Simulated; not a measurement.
# SiC: how the gap follows the volume

Moissanite 3C (SiC) (space group F4̄3m, No. 216), a = 4.357 Å. The volume was set and the cell shape and atoms relaxed; bands by the unnamed code with r²SCAN. The gap is that between the band edges, searched over the whole zone.

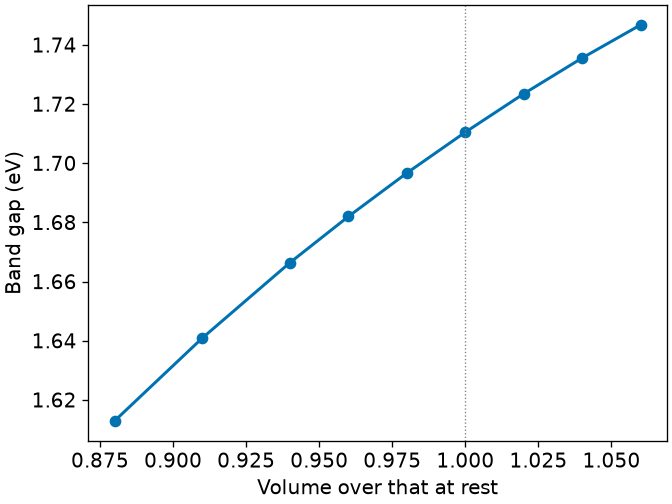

Around the cell at rest the gap widens as the crystal expands: dE_g/d(ln V) is 0.7 eV, or −3 meV/GPa. Gaps from r²SCAN tend to fall short of measured ones.

Values given without a source come from calculations.

Wall times in the study that this comes from, which may hold more runs than are used here (unnamed code, r2SCAN, SiC, 2 atoms, k-mesh 8×8×8, cutoff 500 eV), all on 4 threads of Intel Xeon Platinum 8375C at 2.90GHz (Ice Lake), shared host:

| run | dense mesh | runs | wall time |
| --- | --- | --- | --- |
| SCF | – | 10 | 0.61 to 0.71 s each |
| cell relaxation | – | 2 | 1.2 to 2.3 s each |
| SCF, dense-mesh levels and bands, from a saved state | 16×16×16 | 9 | 1.3 to 1.7 s each |
| SCF and states at listed k-points, from a saved state | – | 9 | 0.98 to 1.2 s each |

Each time is that of one step. Some steps read the files of earlier runs, which need not all be listed here.
